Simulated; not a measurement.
**KI (Pm-3m): phonons and vibrational spectra**

Wanted: phonon frequencies of KI (Pm-3m) and what follows from them.

Program: an electronic-structure code. Level of theory: DFT LDA, scalar-relativistic, plane waves, PAW; PAW set soft_1. Results are calculated unless marked as measured.

## (1) The structure

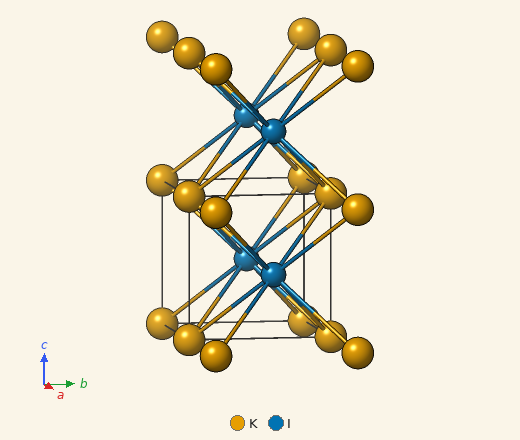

Start, viewed slightly off an axis; potassium orange, iodine blue. 2×1×2 cells are drawn. Some periodic images of atoms are drawn too.

Structure file:

```cif
data_structure
_symmetry_space_group_name_H-M 'P 1'
_symmetry_Int_Tables_number 1
_cell_length_a 4.2912
_cell_length_b 4.2912
_cell_length_c 4.2912
_cell_angle_alpha 90.000
_cell_angle_beta 90.000
_cell_angle_gamma 90.000
_cell_volume 79.02
loop_
_atom_site_label
_atom_site_type_symbol
_atom_site_fract_x
_atom_site_fract_y
_atom_site_fract_z
_atom_site_occupancy
K1 K 0.00000 0.00000 0.00000 1
I2 I 0.50000 0.50000 0.50000 1
```

## (2) Relaxation

The cell and atoms are relaxed, since residual forces and stress would shift the frequencies.

input.yaml

```yaml
crystal:
  lattice:
    - [4.29119666, 0.0, 0.0]
    - [0.0, 4.29119666, 0.0]
    - [0.0, 0.0, 4.29119666]
  atoms:
    - { symbol: K, position: [0.0, 0.0, 0.0] }
    - { symbol: I, position: [0.5, 0.5, 0.5] }
kpoints:
  mp_grid: { grid: [6, 6, 6] }
hamiltonian:
  xc: lda
  pseudopotentials: { kind: paw, paw: { folder: soft_1 }, xc_functional: pbe }
scf:
  occupations: { method: gaussian, width: 0.02 }
output:
  forces: true
  stress: true
  eigenvalues: true
  write_density: true
  write_potential: true
  elf: true
  volumetric_format: npy
relax:
  adjacent_minimum: "off"
  f_tol: 0.005
  max_steps: 80
  cell: { stress_tol: 0.05 }
```

Command:

```sh
dft run input.yaml --threads 4 --pin off --max-ram 10240MiB --backend cpu --events-out ev --progress --plain --runs-dir out
```

Numbers of over 12 decimals in the logs are rounded to 6 here.

What it wrote:

```text
Engine: dft, x86_64-unknown-linux-gnu
Pseudopotentials: kind: paw
Pseudopotential: K, paw, valence charge 9, recommended cutoff 420 eV (normal), soft_1/K.paw
Pseudopotential: I, paw, valence charge 17, recommended cutoff 420 eV (normal), soft_1/I.paw
Functional definition: SPW92
  exchange = slater_x
  correlation = pw_c
Crystal: 2 atoms, lattice volume = 79.020 Å³
Basis set: ecut = 420 eV, 1551 PW (Γ)
Bands: 17, of which v1, the nominal top of the filled ones, is band 13 counted from 1 (12 counted from 0)
Symmetry: 48 space group operations
Space group: Pm-3m (ITA 221), of the structure as read, at distance tolerance 4.3e-5 Å
k-points: 20 of 216
Non-local potential: K, projectors of the file, l = 0: 3, l = 1: 2, l = 2: 2
Non-local potential: I, projectors of the file, l = 0: 2, l = 1: 2, l = 2: 2, l = 3: 1
PAW form: soft (Blöchl's): semilocal exchange-correlation on the pseudo side does not see the compensation charge
PAW frozen core: K, regenerated for the run's functional, and the local potential with it (the file was generated under x = pbe(κ = 0.804, μ = 0.219515), c = pbe(β = 0.066725))
PAW frozen core: I, regenerated for the run's functional, and the local potential with it (the file was generated under x = pbe(κ = 0.804, μ = 0.219515), c = pbe(β = 0.066725))
PAW one-centre angular grid: K, 110 points (default); XC on 64 Gauss nodes
PAW one-centre angular grid: I, 590 points (default); XC on 64 Gauss nodes
Initial density: superposition of atomic densities (chi_scale 0.1, normalization cell, long waves kept (reshape's long-wave potential 0.00 eV rms))
Initial wavefunctions: pseudopotential atomic-orbital guess
Functional: x = slater, c = lda
SCF iter   1: F=—  HF=-8856.356992 eV  |F-HF|=—  |Δ(HF+E_count)|=         —  Δρ=4.38e-2  dr2=3.12e0  ethr=3.10e-3  ⟨swp⟩=6.8  Hψ=1988  notcnv=0
preconditioner: auto → Resta (q_TF=auto, 2.267 Å⁻¹)  ε∞=3.2  [insulator: Δε(μ)=1.478 eV  Ē_g=7.950 eV  σ=0.020 eV  W_gap=1.00  n_scr=18 (ndim 8)  ℏωp=11.8 eV  f_vac=0.000  D(μ)=0.00/eV (n_scr^D=0)  ε∞_Penn≈3.2]
SCF iter   2: F=—  HF=-8855.222137 eV  |F-HF|=—  |Δ(HF+E_count)|=    1.13e0  Δρ=1.43e-2  dr2=4.04e-1  ethr=3.10e-3  ⟨swp⟩=3.6  Hψ=835  notcnv=0
SCF iter   3: F=—  HF=-8855.062430 eV  |F-HF|=—  |Δ(HF+E_count)|=   1.60e-1  Δρ=4.80e-3  dr2=2.61e-2  ethr=1.55e-3  ⟨swp⟩=3.8  Hψ=674  notcnv=0
SCF iter   4: F=—  HF=-8855.058733 eV  |F-HF|=—  |Δ(HF+E_count)|=   3.70e-3  Δρ=1.43e-3  dr2=2.66e-3  ethr=1.01e-4  ⟨swp⟩=4.5  Hψ=680  notcnv=0
SCF iter   5: F=—  HF=-8855.057968 eV  |F-HF|=—  |Δ(HF+E_count)|=   7.66e-4  Δρ=2.62e-4  dr2=5.54e-5  ethr=1.02e-5  ⟨swp⟩=2.1  Hψ=682  notcnv=0
SCF iter   6: F=—  HF=-8855.058016 eV  |F-HF|=—  |Δ(HF+E_count)|=   4.81e-5  Δρ=4.92e-5  dr2=2.14e-6  ethr=2.13e-7  ⟨swp⟩=2.0  Hψ=420  notcnv=0
SCF iter   7: F=-8855.058017 eV  HF=-8855.058017 eV  |F-HF|=5.16e-9  |Δ(HF+E_count)|=   1.74e-6  Δρ=5.52e-6  dr2=3.36e-8  ethr=3.85e-10  ⟨swp⟩=9.4  Hψ=2953  notcnv=0
SCF 1 converged in 7 iterations: F = -8855.058017 eV  dr2 = 3.36e-8
  greatest PAW one-centre occupation: 0.999 electrons in one spin orbital (limit 2), on the I atom at site 1 (counted from 0), in its partial waves of l = 2
relax step   1: F+E_penalty+E_count = -8855.05801748 eV  Δ(F+E_penalty+E_count) = +0.000e0 eV  max|allowed force component| = 3.221e-30 eV/Å  Δτ_max = 0.0000 Å  P = -1.709 GPa  Ω = 79.020 Å³  (7 SCF iters, dr2 threshold 1.00e-7 eV, accepted)
Crystal: 2 atoms, lattice volume = 75.488 Å³
Basis set: ecut = 420 eV, 1419 PW (Γ)
Initial density: handed on by an earlier stage of this run
Initial wavefunctions: those handed on with the density
iter 1 solved again at ethr=1.25e-5 eV; its pass at ethr=3.10e-3 eV (dr2=3.24e-3 eV) is discarded
SCF iter   1: F=—  HF=-8855.092253 eV  |F-HF|=—  |Δ(HF+E_count)|=         —  Δρ=1.30e-3  dr2=3.62e-3  ethr=1.25e-5  ⟨swp⟩=2.1  Hψ=2590  notcnv=0
preconditioner: auto → Resta (q_TF=auto, 2.284 Å⁻¹)  ε∞=2.4  [insulator: Δε(μ)=3.044 eV  Ē_g=13.553 eV  σ=0.020 eV  W_gap=1.00  n_scr=18 (ndim 8)  ℏωp=16.0 eV  f_vac=0.030  D(μ)=0.00/eV (n_scr^D=0)  ε∞_Penn≈2.4]
SCF iter   2: F=—  HF=-8855.090882 eV  |F-HF|=—  |Δ(HF+E_count)|=   1.37e-3  Δρ=5.30e-4  dr2=5.73e-4  ethr=1.25e-5  ⟨swp⟩=2.8  Hψ=527  notcnv=0
SCF iter   3: F=—  HF=-8855.090624 eV  |F-HF|=—  |Δ(HF+E_count)|=   2.58e-4  Δρ=1.85e-4  dr2=3.88e-5  ethr=2.20e-6  ⟨swp⟩=2.5  Hψ=600  notcnv=0
SCF iter   4: F=—  HF=-8855.090616 eV  |F-HF|=—  |Δ(HF+E_count)|=   7.52e-6  Δρ=5.65e-5  dr2=3.31e-6  ethr=1.49e-7  ⟨swp⟩=2.8  Hψ=570  notcnv=0
SCF iter   5: F=-8855.090615 eV  HF=-8855.090615 eV  |F-HF|=3.94e-8  |Δ(HF+E_count)|=   1.22e-6  Δρ=8.80e-6  dr2=4.46e-8  ethr=7.69e-10  ⟨swp⟩=9.4  Hψ=2736  notcnv=0
SCF 2 converged in 5 iterations: F = -8855.090615 eV  dr2 = 4.46e-8
relax step   2: F+E_penalty+E_count = -8855.09061512 eV  Δ(F+E_penalty+E_count) = -3.260e-2 eV  max|allowed force component| = 3.533e-31 eV/Å  Δτ_max = 0.0000 Å  P = -1.194 GPa  Ω = 75.488 Å³  energy of the carried Pulay correction = +3.158e-4 eV  (5 SCF iters, dr2 threshold 2.00e-7 eV, accepted)
Crystal: 2 atoms, lattice volume = 68.420 Å³
Basis set: ecut = 420 eV, 1357 PW (Γ)
iter 1 solved again at ethr=4.91e-5 eV; its pass at ethr=3.10e-3 eV (dr2=1.28e-2 eV) is discarded
SCF iter   1: F=—  HF=-8855.117212 eV  |F-HF|=—  |Δ(HF+E_count)|=         —  Δρ=2.74e-3  dr2=1.34e-2  ethr=4.91e-5  ⟨swp⟩=2.0  Hψ=2666  notcnv=0
preconditioner: auto → Resta (q_TF=auto, 2.322 Å⁻¹)  ε∞=2.5  [insulator: Δε(μ)=3.284 eV  Ē_g=13.729 eV  σ=0.020 eV  W_gap=1.00  n_scr=18 (ndim 8)  ℏωp=16.8 eV  f_vac=0.017  D(μ)=0.00/eV (n_scr^D=0)  ε∞_Penn≈2.5]
SCF iter   2: F=—  HF=-8855.112141 eV  |F-HF|=—  |Δ(HF+E_count)|=   5.07e-3  Δρ=1.14e-3  dr2=2.25e-3  ethr=4.91e-5  ⟨swp⟩=3.0  Hψ=524  notcnv=0
SCF iter   3: F=—  HF=-8855.111142 eV  |F-HF|=—  |Δ(HF+E_count)|=   9.99e-4  Δρ=3.74e-4  dr2=1.37e-4  ethr=8.65e-6  ⟨swp⟩=2.5  Hψ=524  notcnv=0
SCF iter   4: F=—  HF=-8855.111110 eV  |F-HF|=—  |Δ(HF+E_count)|=   3.15e-5  Δρ=8.48e-5  dr2=5.79e-6  ethr=5.26e-7  ⟨swp⟩=2.1  Hψ=419  notcnv=0
SCF iter   5: F=-8855.111109 eV  HF=-8855.111109 eV  |F-HF|=7.66e-8  |Δ(HF+E_count)|=   1.61e-6  Δρ=1.40e-5  dr2=9.94e-8  ethr=7.69e-10  ⟨swp⟩=9.9  Hψ=2784  notcnv=0
SCF 3 converged in 5 iterations: F = -8855.111109 eV  dr2 = 9.94e-8
relax step   3: F+E_penalty+E_count = -8855.11110883 eV  Δ(F+E_penalty+E_count) = -2.049e-2 eV  max|allowed force component| = 1.890e-31 eV/Å  Δτ_max = 0.0000 Å  P = +0.461 GPa  Ω = 68.420 Å³  energy of the carried Pulay correction = +9.936e-4 eV  (5 SCF iters, dr2 threshold 2.00e-7 eV, accepted)
[...]
relax step   4: F+E_penalty+E_count = -8855.11317624 eV  Δ(F+E_penalty+E_count) = -2.067e-3 eV  max|allowed force component| = 6.574e-31 eV/Å  Δτ_max = 0.0000 Å  P = -0.000 GPa  Ω = 70.001 Å³  energy of the carried Pulay correction = +8.364e-4 eV  (5 SCF iters, dr2 threshold 2.00e-7 eV, accepted)
Initial wavefunctions: pseudopotential atomic-orbital guess (no wavefunctions were taken with the density)
iter 1 solved again at ethr=7.33e-7 eV; its pass at ethr=3.10e-3 eV (dr2=1.90e-4 eV) is discarded
SCF iter   1: F=—  HF=-8855.112360 eV  |F-HF|=—  |Δ(HF+E_count)|=         —  Δρ=9.91e-5  dr2=1.17e-6  ethr=7.33e-7  ⟨swp⟩=3.2  Hψ=2979  notcnv=0
preconditioner: auto → Resta (q_TF=auto, 2.313 Å⁻¹)  ε∞=2.5  [insulator: Δε(μ)=3.322 eV  Ē_g=13.687 eV  σ=0.020 eV  W_gap=1.00  n_scr=18 (ndim 8)  ℏωp=16.6 eV  f_vac=0.021  D(μ)=0.00/eV (n_scr^D=0)  ε∞_Penn≈2.5]
SCF iter   2: F=—  HF=-8855.112363 eV  |F-HF|=—  |Δ(HF+E_count)|=   2.37e-6  Δρ=4.85e-5  dr2=2.47e-7  ethr=4.50e-9  ⟨swp⟩=2.1  Hψ=563  notcnv=0
SCF iter   3: F=—  HF=-8855.112363 eV  |F-HF|=—  |Δ(HF+E_count)|=   1.22e-7  Δρ=7.42e-6  dr2=5.33e-9  ethr=9.49e-10  ⟨swp⟩=2.5  Hψ=544  notcnv=0
SCF iter   4: F=—  HF=-8855.112363 eV  |F-HF|=—  |Δ(HF+E_count)|=   5.29e-9  Δρ=5.12e-7  dr2=1.56e-10  ethr=2.05e-11  ⟨swp⟩=2.0  Hψ=522  notcnv=0
SCF iter   5: F=-8855.112363 eV  HF=-8855.112363 eV  |F-HF|=5.46e-12  |Δ(HF+E_count)|=  2.36e-11  Δρ=9.25e-8  dr2=7.32e-12  ethr=1.00e-12  ⟨swp⟩=7.7  Hψ=1783  notcnv=0
SCF 5 converged in 5 iterations: F = -8855.112363 eV  dr2 = 7.32e-12
relax step   5: F+E_penalty+E_count = -8855.11236286 eV  Δ(F+E_penalty+E_count) = +8.134e-4 eV  max|allowed force component| = 2.761e-30 eV/Å  Δτ_max = 0.0000 Å  P = -0.002 GPa  Ω = 70.001 Å³  stress off target by 2.31e-3 GPa  SCF on the basis re-selected at this cell (its energy is not comparable with the rows above)  (5 SCF iters)
basis re-selected at this cell: Δ(F+E_penalty+E_count) = +8.134e-4 eV, ΔP = -0.002 GPa vs the last step (what re-selecting the basis moved, of the pressure what is left beyond the Pulay correction that the steps carried, after the strain that the cell walked since its last selection, with what the two solves' SCF thresholds leave and, on support functions, any second-order correction that the steps lacked; it is no m [...]
SCF converged after 5 iterations
Free energy (F): -8855.112363 eV
Harris-Foulkes:  -8855.112363 eV  (|F-HF|=5.46e-12)
Internal energy: -8855.112363 eV  (E = F + TS)
E sigma→0 (E₀):  -8855.112363 eV
Fermi energy:    6.555374 eV
--- Per-component energies (eV) ---
  E_band       = -471.523894
  E_kinetic    = 415.291832
  E_local      = -2684.487345  (includes V_loc(G=0)·N_el)
  E_nonlocal   = 138.053985
  E_hartree    = 1150.393567
  E_xc         = -241.229031
  E_vxc        = -276.015386  (∫ρ·V_xc dr)
  E_paw        = -5371.497150  (= ΣΔE_a)
  E_vpaw       = -365.151799  (= ΣTr[D̂ρ^β])
  E_aug_tail   = -0.002457  (compensation charges beyond the density's cutoff)
  E_ewald      = -2262.674455
  E_core_change = 1.038691  (= ΣΔE_core)
  E_smearing   = -0.000000  (= −TS)
  E_closure    = 0.000000  (closes the sum)
  Σ components = -8855.112363   (vs F -8855.112363, Δ=0.00e0)
--- Forces (eV/Å), atoms counted from 1 ---
  atom   1  K     -0.00000000     0.00000000     0.00000000
  atom   2  I      0.00000000     0.00000000     0.00000000
  max |Σ_I F_I| component: 2.63e-30 eV/Å
--- Stress (GPa, compression-positive) ---
       -0.002310      -0.000000      -0.000000
       -0.000000      -0.002310       0.000000
       -0.000000       0.000000      -0.002310
  P = ⅓ Tr σ = -0.0023 GPa (-0.023 kbar)
--- Band table (eV; the first three rows and the last of 20) ---
  k-point 0: bands = [... 9 lower, -6.7256, 4.4543, 4.4543, 4.4543, 8.2161, 9.1789, 9.1789, 13.2543]
  k-point 1: bands = [... 9 lower, -6.5784, 3.6343, 4.4678, 4.4678, 8.8263, 9.3933, 10.0527, 13.1611]
  k-point 2: bands = [... 9 lower, -6.3186, 2.5132, 4.4938, 4.4938, 9.7925, 10.0129, 11.7099, 12.8071]
  k-point 19: bands = [... 9 lower, -6.0065, 2.8042, 2.8042, 2.8042, 10.3879, 10.3879, 10.3879, 13.9784]
--- Relaxed structure (4 steps of the walk, 4 accepted, 1 SCFs on fresh bases) ---
  F+E_penalty+E_count = -8855.11236286 eV   max|allowed force component| = 2.761e-30 eV/Å   (the final SCF, on the basis selected at the relaxed cell)
  cell:  # Å, volume = 70.0007 Å³
    - [4.121298, 0, 0]
    - [0, 4.121298, 0]
    - [0, 0, 4.121298]
  atoms:
    - { symbol: K, position: [0, 0, 0] }
    - { symbol: I, position: [0.500000, 0.500000, 0.500000] }
```

Wall time 2.1 s (4 threads of Intel Xeon Platinum 8488C (Sapphire Rapids), shared host); peak memory 0.39 GiB; 6.6 s of CPU time.

Step by step:

| step | energy less that of the first step (eV) | largest force component (eV/Å) | pressure (GPa) | volume (Å³) |
| --- | --- | --- | --- | --- |
| 1 | 0.0000 | 0.0000 | -1.71 | 79.02 |
| 2 | -0.0326 | 0.0000 | -1.19 | 75.49 |
| 3 | -0.0531 | 0.0000 | 0.46 | 68.42 |
| 4 | -0.0552 | 0.0000 | 0.00 | 70.00 |
| 5* | -0.0543 | 0.0000 | 0.00 | 70.00 |

Relaxation steps marked * repeat the geometry before them on a plane-wave basis chosen anew for their cell, so energy and pressure can jump there.

Forces are held to the 48 operations that the run works with; a distortion that breaks them can't arise in this run.

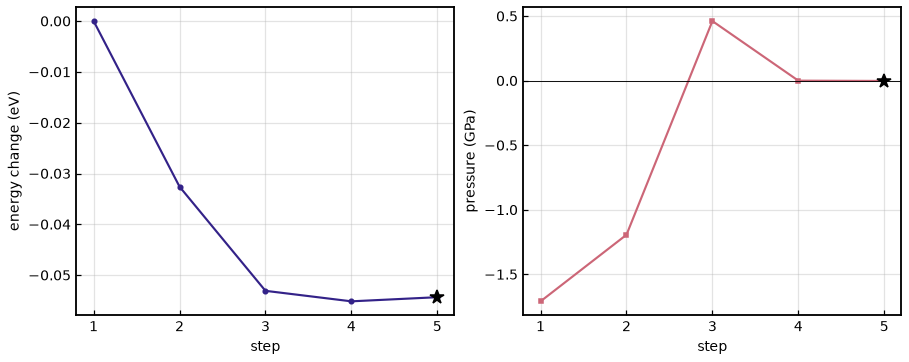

Energy and pressure along the relaxation. Stars mark steps on a basis chosen anew.

| conventional cell, symmetrised | before | after | change |
| --- | --- | --- | --- |
| a (Å) | 4.291 | 4.121 | -4.0 % |
| b (Å) | 4.291 | 4.121 | -4.0 % |
| c (Å) | 4.291 | 4.121 | -4.0 % |
| volume (Å³/atom) | 39.51 | 35.00 | -11.4 % |

Final coordinates:

```xyz
2
Lattice="4.1213 0.0000 0.0000 0.0000 4.1213 0.0000 0.0000 0.0000 4.1213" Properties=species:S:1:pos:R:3 pbc="T T T"
K     0.0000    0.0000    0.0000
I     2.0606    2.0606    2.0606
```

This step gave:

```
pressure           : -0.002310 GPa
gap on the k-mesh  : 3.322 eV
volume per atom    : 35.00 Å³
direct gap on mesh : 3.532 eV
```

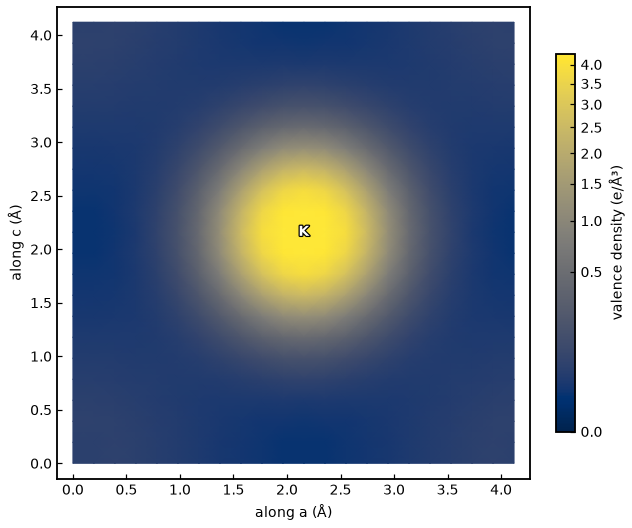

Valence density in the ac plane at fractional y = 0.000, with atoms of K within 0.2 Å of it. It is the smooth field of the valence electrons, not physical close to the nuclei. The map starts off the cell's origin, so that atoms lie inside it. The colour scale is stretched toward low values.

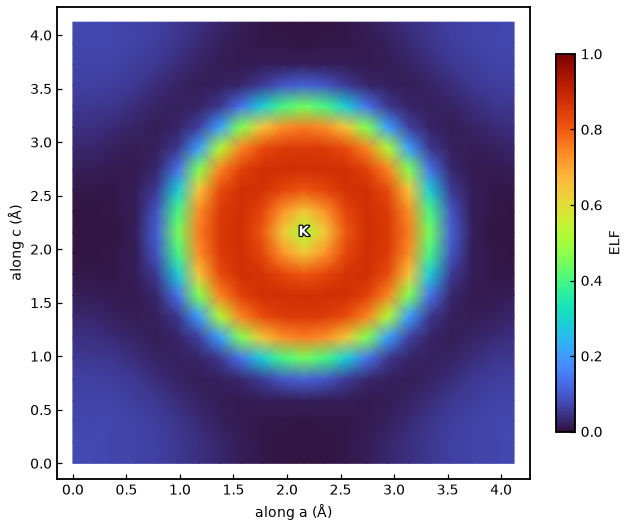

ELF in the ac plane at fractional y = 0.000, with atoms of K within 0.2 Å of it. It is the smooth field of the valence electrons, not physical close to the nuclei. The map starts off the cell's origin, so that atoms lie inside it.

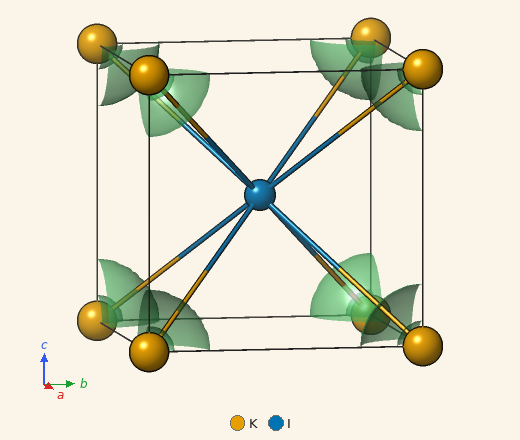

Surface of ELF = 0.8.

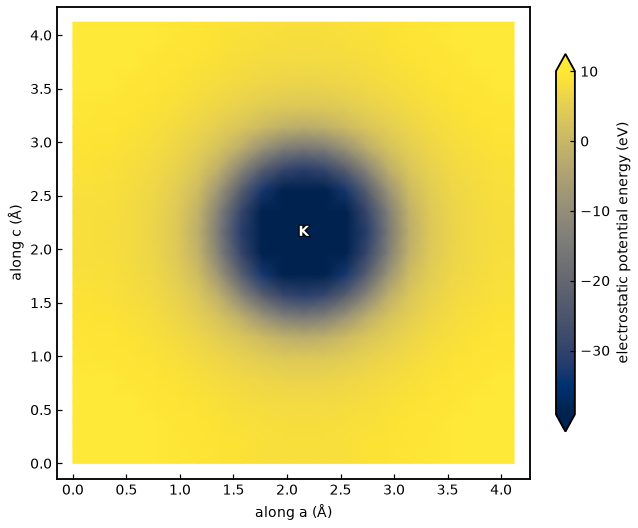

Electrostatic potential energy in the ac plane at fractional y = 0.000, with atoms of K within 0.2 Å of it. With pseudopotentials it is smooth inside the atoms' cores, unlike the true potential. The map starts off the cell's origin, so that atoms lie inside it.

In this step the volume went from 39.51 to 35.00 Å³/atom.

## (3) Relaxation

The relaxation is repeated from its end on the same settings, as a check that it has come to rest.

Edit input.yaml of step 2 so:

```diff
@@ -2,5 +2,5 @@
   lattice:
-    - [4.29119666, 0.0, 0.0]
-    - [0.0, 4.29119666, 0.0]
-    - [0.0, 0.0, 4.29119666]
+    - [4.1212982308, 0.0, 0.0]
+    - [0.0, 4.1212982308, 0.0]
+    - [0.0, 0.0, 4.1212982308]
   atoms:
```

What it wrote:

```text
[...]
Crystal: 2 atoms, lattice volume = 70.001 Å³
Basis set: ecut = 420 eV, 1357 PW (Γ)
Bands: 17, of which v1, the nominal top of the filled ones, is band 13 counted from 1 (12 counted from 0)
Symmetry: 48 space group operations
[...]
k-points: 20 of 216
[...]
k-point 19: bands = [... 9 lower, -6.0065, 2.8042, 2.8042, 2.8042, 10.3879, 10.3879, 10.3879, 13.9784]
--- Relaxed structure (1 steps of the walk, 1 accepted, 1 SCFs on fresh bases) ---
[...]
cell:  # Å, volume = 70.0007 Å³
    - [4.1212982308, 0.0, 0.0]
    - [0.0, 4.1212982308, 0.0]
    - [0.0, 0.0, 4.1212982308]
  atoms:
    - { symbol: K, position: [0.0, 0.0, 0.0] }
    - { symbol: I, position: [0.5, 0.5, 0.5] }
[key lines of the parts left out:]
SCF converged after 5 iterations
Free energy (F): -8855.112363 eV
Fermi energy:    6.555373 eV
P = ⅓ Tr σ = -0.0023 GPa (-0.023 kbar)
```

The job ended after 0.91 s (4 threads; peak memory 0.39 GiB; 2.7 s of CPU time).

Little changed from the start: no atom moved by 0.005 Å and no cell edge by 0.1 %.

Numbers from this step:

- pressure: -0.002313 GPa

In this step the volume went from 35.00 to 35.00 Å³/atom.

(Part 1 of 3 ends here.)

[Logs are printed without paths, hosts, clocks, repeated set-up lines and the standing remarks that a program may print on its own settings, such as how far it seeks lower states.]

[Hosts, paths, dates, database ids (printed as entryN), source tags and the programs' standing remarks are cut or masked in the printed files.]
